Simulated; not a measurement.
# C2H8BFSe: one molecule under many settings

How do the results and run time of C2H8BFSe respond when the settings are drawn wide?

Program: an electronic-structure code, Gaussian basis. Level of theory: the settings change from run to run. These are calculated values, not measurements.

## (1) The geometry

An earlier PBE0-D4 in a triple-zeta def2 set relaxation fixed the geometry.

13 atoms, charge 0, spin multiplicity 1.

Atoms are counted from 1 here; the program's logs count them from 0.

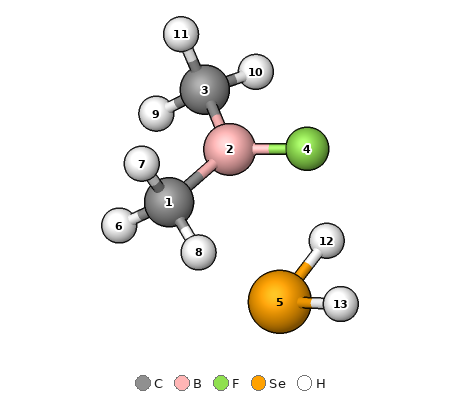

The structure; carbon grey, boron pink, fluorine green, selenium orange, hydrogen white; atoms are numbered from 1 in the order of the file.

## (2) wB97X-V/cc-pVDZ

Options: charge -1, multiplicity 2.

Contents of in.yaml:

```yaml
crystal:
  periodic: [false, false, false]
  atoms:
    - {symbol: C, position_ang: [-1.577853, -0.349975, -0.475894]}
    - {symbol: B, position_ang: [-0.019081, -0.346933, -0.610901]}
    - {symbol: C, position_ang: [0.950838, -1.270100, 0.199002]}
    - {symbol: F, position_ang: [0.513375, 0.397004, -1.593015]}
    - {symbol: Se, position_ang: [0.379719, 2.323330, 1.406214]}
    - {symbol: H, position_ang: [-1.910558, -0.499722, 0.552824]}
    - {symbol: H, position_ang: [-1.969994, -1.195626, -1.056883]}
    - {symbol: H, position_ang: [-2.040319, 0.553430, -0.878296]}
    - {symbol: H, position_ang: [0.639252, -1.394922, 1.237825]}
    - {symbol: H, position_ang: [1.987137, -0.927970, 0.169320]}
    - {symbol: H, position_ang: [0.929758, -2.270858, -0.253058]}
    - {symbol: H, position_ang: [1.818329, 2.072761, 1.269185]}
    - {symbol: H, position_ang: [0.319699, 2.874781, 0.048677]}
basis:
  gaussian: {orbitals: cc-pVDZ}
total_charge: -1
magnetization: {spin_polarized: true, initial_magnetization: 1}
hamiltonian: {xc: {name: wB97X-V}}
output: {forces: true}
```

Run with:

```console
dft run in.yaml --threads 4 --pin off --events-out ev --progress --plain --max-ram 11315MiB
```

Log, shortened:

```text
Functional definition: wB97X-V
  name "wB97X-V"
  cite "Mardirossian & Head-Gordon, Phys. Chem. Chem. Phys. 16, 9904 (2014) doi:10.1039/C3CP54374A"
  cite "Becke, J. Chem. Phys. 107, 8554 (1997) doi:10.1063/1.475007"
  cite "Vydrov & Van Voorhis, J. Chem. Phys. 133, 244103 (2010) doi:10.1063/1.3521275"
[...]
      + integral(e_c_pw_opposite_spin*poly(b97_u_opposite, cos0, cos1)) + vv10(b, c)
1192 factors; integrals over basis functions are off by at most 1.2e-3 eV
376 factors; integrals over basis functions are off by at most 5.0e-6 eV
[...]
mean field -70938.51285335 eV, -2606.9422635097 hartree, gradient 1.4e-7 eV, S^2 0.754547; 4 other end points of the search recorded, 0 dependent functions left out
[...]
reference -70938.51285216 eV, -2606.9422634657 hartree; 35, 34 occupied and 88, 89 virtual orbitals, 1192 factors
Total energy: -70938.51285216 eV, -2606.9422634657 hartree
Atom 0 at    -1.577853    -0.349975    -0.475894 Å, force     0.090429    -0.350110    -0.154367 eV/Å
Atom 1 at    -0.019081    -0.346933    -0.610901 Å, force    -0.348794     0.170593     1.473526 eV/Å
Atom 2 at     0.950838    -1.270100     0.199002 Å, force    -0.162767    -0.214304    -0.285066 eV/Å
Atom 3 at     0.513375     0.397004    -1.593015 Å, force     0.784924     1.147379    -1.630710 eV/Å
Atom 4 at     0.379719     2.323330     1.406214 Å, force    -1.180854    -1.130488     3.144037 eV/Å
Atom 5 at    -1.910558    -0.499722     0.552824 Å, force    -0.156639    -0.054732     0.496239 eV/Å
Atom 6 at    -1.969994    -1.195626    -1.056883 Å, force    -0.545544    -0.436342    -0.283790 eV/Å
Atom 7 at    -2.040319     0.553430    -0.878296 Å, force    -0.149389     0.428561    -0.159463 eV/Å
Atom 8 at     0.639252    -1.394922     1.237825 Å, force    -0.104063     0.034476     0.592375 eV/Å
Atom 9 at     1.987137    -0.927970     0.169320 Å, force     0.390681     0.170705     0.006090 eV/Å
Atom 10 at     0.929758    -2.270858    -0.253058 Å, force     0.147979    -0.671694    -0.034014 eV/Å
Atom 11 at     1.818329     2.072761     1.269185 Å, force     0.826000     0.148445    -0.512967 eV/Å
Atom 12 at     0.319699     2.874781     0.048677 Å, force     0.408037     0.757511    -2.651893 eV/Å
Dipole moment:     0.001572    -0.173991     0.123094 e Å
```

It took 46 s on 4 threads of Arm Neoverse V2, shared host; peak memory 0.71 GiB.

Largest force 3.544 eV/Å, ⟨S²⟩ 0.755.

## (3) wB97X/def2-TZVPD

Options: multiplicity 3, atoms shaken by 0.03 Å.

Contents of in.yaml:

```yaml
crystal:
  periodic: [false, false, false]
  atoms:
    - {symbol: C, position_ang: [-1.569317, -0.327082, -0.459897]}
    - {symbol: B, position_ang: [-0.053216, -0.363830, -0.657445]}
    - {symbol: C, position_ang: [0.970490, -1.242020, 0.201363]}
    - {symbol: F, position_ang: [0.477939, 0.391283, -1.568657]}
    - {symbol: Se, position_ang: [0.392122, 2.297627, 1.382453]}
    - {symbol: H, position_ang: [-1.914895, -0.480966, 0.536285]}
    - {symbol: H, position_ang: [-1.932557, -1.201049, -1.008076]}
    - {symbol: H, position_ang: [-2.053563, 0.570414, -0.876958]}
    - {symbol: H, position_ang: [0.680502, -1.359977, 1.209894]}
    - {symbol: H, position_ang: [1.969233, -0.918523, 0.170308]}
    - {symbol: H, position_ang: [0.941570, -2.250413, -0.257069]}
    - {symbol: H, position_ang: [1.793076, 2.049158, 1.264175]}
    - {symbol: H, position_ang: [0.322996, 2.878901, 0.043355]}
basis:
  gaussian: {orbitals: def2-TZVPD}
magnetization: {spin_polarized: true, initial_magnetization: 2}
hamiltonian: {xc: {name: wB97X}}
output: {forces: true}
```

Launched as before.

Log, shortened:

```text
Functional definition: wB97X
  name "wB97X"
  cite "Chai & Head-Gordon, J. Chem. Phys. 128, 084106 (2008) doi:10.1063/1.2834918"
  cite "Becke, J. Chem. Phys. 107, 8554 (1997) doi:10.1063/1.475007"
[...]
  # The coefficients of nought are those of the uniform gas.
[...]
      + exact_x_lr(omega)
[...]
      + integral(e_c_pw_opposite_spin*poly(b97_u_opposite, 1, cos1, cos2, cos3, cos4))
1555 factors; their error is unknown
565 factors; integrals over basis functions are off by at most 2.2e-5 eV
[...]
mean field -70945.90719975 eV, -2607.2140007276 hartree, gradient 1.9e-6 eV, S^2 2.005513; 2 other end points of the search recorded, 0 dependent functions left out
[...]
reference -70945.90716838 eV, -2607.2139995750 hartree; 35, 33 occupied and 245, 247 virtual orbitals, 1555 factors
Total energy: -70945.90716838 eV, -2607.2139995750 hartree
[...]
Atom 3 at     0.477939     0.391283    -1.568657 Å, force     0.758538     1.183180    -1.705250 eV/Å
Atom 4 at     0.392122     2.297627     1.382453 Å, force    -3.614111    -1.279191     4.682200 eV/Å
Atom 5 at    -1.914895    -0.480966     0.536285 Å, force    -0.109009    -0.063997     0.925700 eV/Å
Atom 6 at    -1.932557    -1.201049    -1.008076 Å, force    -0.256408    -0.041970    -0.222218 eV/Å
Atom 7 at    -2.053563     0.570414    -0.876958 Å, force     0.169888    -0.349500     0.040103 eV/Å
Atom 8 at     0.680502    -1.359977     1.209894 Å, force    -0.465095    -0.180715     1.234985 eV/Å
Atom 9 at     1.969233    -0.918523     0.170308 Å, force     1.411982     0.579807    -0.211236 eV/Å
Atom 10 at     0.941570    -2.250413    -0.257069 Å, force     0.078112     0.217450     0.223305 eV/Å
Atom 11 at     1.793076     2.049158     1.264175 Å, force     2.650666    -0.001300    -1.316192 eV/Å
Atom 12 at     0.322996     2.878901     0.043355 Å, force     0.968091     1.275884    -3.372406 eV/Å
Dipole moment:    -0.051813    -0.183256     0.067517 e Å
```

Run time: 1.7 min. Hardware: 4 threads of Arm Neoverse V2, shared host; peak memory 2.2 GiB.

Largest force 6.052 eV/Å, dipole 0.97 D, ⟨S²⟩ 2.006.

## (4) RPBE/cc-pVTZ

Set apart from the defaults: charge -1, multiplicity 2, D3(BJ) dispersion.

Contents of in.yaml:

```yaml
crystal:
  periodic: [false, false, false]
  atoms:
    - {symbol: C, position_ang: [-1.577853, -0.349975, -0.475894]}
    - {symbol: B, position_ang: [-0.019081, -0.346933, -0.610901]}
    - {symbol: C, position_ang: [0.950838, -1.270100, 0.199002]}
    - {symbol: F, position_ang: [0.513375, 0.397004, -1.593015]}
    - {symbol: Se, position_ang: [0.379719, 2.323330, 1.406214]}
    - {symbol: H, position_ang: [-1.910558, -0.499722, 0.552824]}
    - {symbol: H, position_ang: [-1.969994, -1.195626, -1.056883]}
    - {symbol: H, position_ang: [-2.040319, 0.553430, -0.878296]}
    - {symbol: H, position_ang: [0.639252, -1.394922, 1.237825]}
    - {symbol: H, position_ang: [1.987137, -0.927970, 0.169320]}
    - {symbol: H, position_ang: [0.929758, -2.270858, -0.253058]}
    - {symbol: H, position_ang: [1.818329, 2.072761, 1.269185]}
    - {symbol: H, position_ang: [0.319699, 2.874781, 0.048677]}
basis:
  gaussian: {orbitals: cc-pVTZ}
total_charge: -1
magnetization: {spin_polarized: true, initial_magnetization: 1}
hamiltonian: {xc: {name: RPBE}, dispersion: d3bj}
```

The command is unchanged.

Log, shortened:

```text
Functional definition: RPBE
  name "RPBE"
  cite "Hammer, Hansen & Nørskov, Phys. Rev. B 59, 7413 (1999) doi:10.1103/PhysRevB.59.7413"
  cite "Perdew, Burke & Ernzerhof, Phys. Rev. Lett. 77, 3865 (1996) doi:10.1103/PhysRevLett.77.3865"
[...]
1546 factors; their error is unknown
[...]
mean field -70947.38540898 eV, -2607.2683239151 hartree, gradient 5.2e-6 eV, S^2 0.752061; 7 other end points of the search recorded, 0 dependent functions left out
reference -70947.38545872 eV, -2607.2683257430 hartree; 35, 34 occupied and 240, 241 virtual orbitals, 1546 factors
Total energy: -70948.46098827 eV, -2607.3078507247 hartree
```

It took 23 s on 4 threads of Arm Neoverse V2, shared host; peak memory 1.1 GiB.

⟨S²⟩ 0.752.

## (5) RPA/6-31G*

Set apart from the defaults: charge +1, multiplicity 2, restricted open-shell orbitals, atoms shaken by 0.15 Å, density fitting with cc-pVTZ-jkfit, correlated electrons set to outside_noble_gas, the search for lower states set to full.

Contents of in.yaml:

```yaml
crystal:
  periodic: [false, false, false]
  atoms:
    - {symbol: C, position_ang: [-1.616063, -0.338594, -0.522822]}
    - {symbol: B, position_ang: [0.041354, -0.405918, -0.615492]}
    - {symbol: C, position_ang: [0.819802, -1.484236, 0.036134]}
    - {symbol: F, position_ang: [0.321555, 0.395022, -1.951115]}
    - {symbol: Se, position_ang: [0.311176, 2.080834, 1.533177]}
    - {symbol: H, position_ang: [-1.928029, -0.425134, 0.545106]}
    - {symbol: H, position_ang: [-1.695101, -1.073828, -1.196996]}
    - {symbol: H, position_ang: [-1.917647, 0.551567, -0.537545]}
    - {symbol: H, position_ang: [0.680493, -1.348728, 1.213889]}
    - {symbol: H, position_ang: [2.192255, -1.099300, 0.310340]}
    - {symbol: H, position_ang: [0.919214, -2.302392, -0.234286]}
    - {symbol: H, position_ang: [1.494645, 2.138259, 1.373007]}
    - {symbol: H, position_ang: [0.428138, 2.822883, -0.142540]}
basis:
  gaussian: {orbitals: "6-31G*", fitting: {mean_field: cc-pVTZ-jkfit}}
total_charge: 1
magnetization: {spin_polarized: false, initial_magnetization: 1}
hamiltonian: {xc: {name: HF}}
correlation: {method: rpa, electrons: outside_noble_gas}
scf: {lower_state_search: full}
```

Launched as before.

Log, shortened:

```text
Functional definition: HF
  name "HF"
  cite "Fock, Z. Phys. 61, 126 (1930) doi:10.1007/BF01340294"
  parent pbe
[...]
763 factors; integrals over basis functions are off by at most 1.5e-1 eV
[...]
mean field -70844.00981502 eV, -2603.4693409073 hartree, gradient 1.2e-6 eV, S^2 0.750000; 8 other end points of the search recorded, 0 dependent functions left out
[...]
18 core orbitals not correlated: weight in the atoms' cores, before any rotation towards them, 1.000 or more for the frozen orbitals, at most 0.000 for the correlated occupied ones
reference -70844.00981502 eV, -2603.4693409073 hartree; 16, 15 occupied and 77, 78 virtual orbitals, 763 factors
Total energy: -70863.74868903 eV, -2604.1947311479 hartree
```

Run time: 10 s. Hardware: 4 threads of Arm Neoverse V2, shared host; peak memory 0.27 GiB.

## (6) LC-wPBE/pcseg-2

Set apart from the defaults: charge +1, multiplicity 2, restricted open-shell orbitals.

Contents of in.yaml:

```yaml
crystal:
  periodic: [false, false, false]
  atoms:
    - {symbol: C, position_ang: [-1.577853, -0.349975, -0.475894]}
    - {symbol: B, position_ang: [-0.019081, -0.346933, -0.610901]}
    - {symbol: C, position_ang: [0.950838, -1.270100, 0.199002]}
    - {symbol: F, position_ang: [0.513375, 0.397004, -1.593015]}
    - {symbol: Se, position_ang: [0.379719, 2.323330, 1.406214]}
    - {symbol: H, position_ang: [-1.910558, -0.499722, 0.552824]}
    - {symbol: H, position_ang: [-1.969994, -1.195626, -1.056883]}
    - {symbol: H, position_ang: [-2.040319, 0.553430, -0.878296]}
    - {symbol: H, position_ang: [0.639252, -1.394922, 1.237825]}
    - {symbol: H, position_ang: [1.987137, -0.927970, 0.169320]}
    - {symbol: H, position_ang: [0.929758, -2.270858, -0.253058]}
    - {symbol: H, position_ang: [1.818329, 2.072761, 1.269185]}
    - {symbol: H, position_ang: [0.319699, 2.874781, 0.048677]}
basis:
  gaussian: {orbitals: pcseg-2}
total_charge: 1
magnetization: {spin_polarized: false, initial_magnetization: 1}
hamiltonian: {xc: {name: LC-wPBE}}
output: {forces: true}
```

Launched as before.

Log, shortened:

```text
Functional definition: LC-wPBE
  name "LC-wPBE"
  cite "Vydrov & Scuseria, J. Chem. Phys. 125, 234109 (2006) doi:10.1063/1.2409292"
  cite "Heyd & Scuseria, J. Chem. Phys. 120, 7274 (2004) doi:10.1063/1.1668634"
  cite "Ernzerhof & Perdew, J. Chem. Phys. 109, 3313 (1998) doi:10.1063/1.476928"
  cite "Perdew, Burke & Ernzerhof, Phys. Rev. Lett. 77, 3865 (1996) doi:10.1103/PhysRevLett.77.3865"
  parent pbe
[...]
1439 factors; their error is unknown
476 factors; integrals over basis functions are off by at most 4.4e-5 eV
[...]
mean field -70931.05752514 eV, -2606.6682852514 hartree, gradient 5.3e-5 eV, S^2 0.750000; 1 other end points of the search recorded, 0 dependent functions left out
[...]
reference -70931.05752515 eV, -2606.6682852518 hartree; 34, 33 occupied and 241, 242 virtual orbitals, 1439 factors
Total energy: -70931.05752515 eV, -2606.6682852518 hartree
[...]
Atom 3 at     0.513375     0.397004    -1.593015 Å, force     0.070510     0.370540     0.252560 eV/Å
Atom 4 at     0.379719     2.323330     1.406214 Å, force    -0.088871    -0.030632     0.076351 eV/Å
Atom 5 at    -1.910558    -0.499722     0.552824 Å, force    -0.072154    -0.082827    -0.067721 eV/Å
Atom 6 at    -1.969994    -1.195626    -1.056883 Å, force     0.126615     0.110958     0.064036 eV/Å
Atom 7 at    -2.040319     0.553430    -0.878296 Å, force    -0.077593    -0.092667    -0.053653 eV/Å
Atom 8 at     0.639252    -1.394922     1.237825 Å, force     0.023781    -0.129214    -0.032430 eV/Å
Atom 9 at     1.987137    -0.927970     0.169320 Å, force     0.015974    -0.129383    -0.030625 eV/Å
Atom 10 at     0.929758    -2.270858    -0.253058 Å, force    -0.044077     0.174250     0.020870 eV/Å
Atom 11 at     1.818329     2.072761     1.269185 Å, force     0.170089    -0.052606     0.027963 eV/Å
Atom 12 at     0.319699     2.874781     0.048677 Å, force    -0.059997     0.072662    -0.185664 eV/Å
Dipole moment:     0.228371     0.874243     0.760965 e Å
```

Wall time 13 s (4 threads of Arm Neoverse V2, shared host); peak memory 0.75 GiB.

Largest force 1.267 eV/Å.

[end of part 1 of 2]
